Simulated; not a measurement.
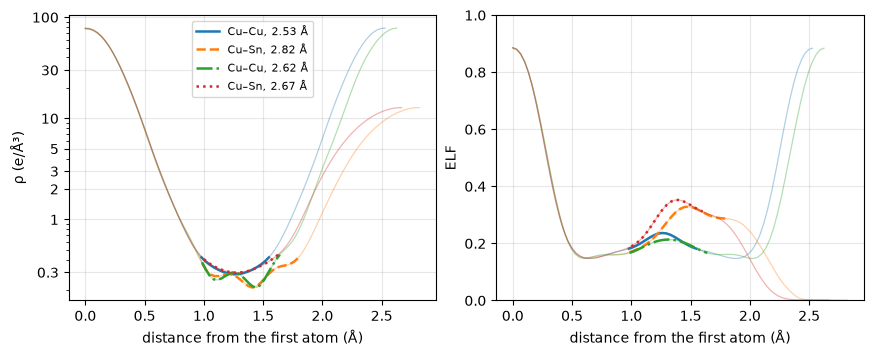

Figure 1: Cu3Sn. Valence charge density (pseudo) and electron localisation function along straight lines between neighbouring atoms. Thin, pale parts lie inside the atomic spheres.

Space group P6₃/mmc; a point of a scan over the structure, not its minimum; a structure from a database of computed crystals, not necessarily the ambient phase; computed pressure about 7 GPa in this cell; computed without spin polarisation; PAW files of the earlier set (soft_1).

All numbers below come from an electronic-structure code, DFT PBE, scalar-relativistic, plane waves, PAW.

The density is the valence pseudo-density of a PAW calculation; it isn't the true density close to the nuclei.

**What can be read from the curves?**

Cu–Cu (2.53 Å): ρ is about 0.29 e/Å³ halfway; the ELF is about 0.25 at the midpoint: no shared electron pair shows on this line.
Cu–Sn (2.82 Å): ρ is about 0.21 e/Å³ halfway; the ELF is about 0.30 at the midpoint.
Cu–Cu (2.62 Å): the density is about 0.28 e/Å³ at the midpoint; the ELF is about 0.20 at the midpoint: no shared electron pair shows on this line.
Cu–Sn (2.67 Å): the density is about 0.3 e/Å³ at the midpoint; the ELF is about 0.35 at the midpoint.

Run time: a run of the PBE single point behind this (8 atoms in its input) took 27 s of wall time on 4 threads of Intel Xeon Platinum 8259CL (Skylake/Cascade Lake), with a peak memory of 1.1 GiB. The host was shared, so the time is rough. The program was a development build.
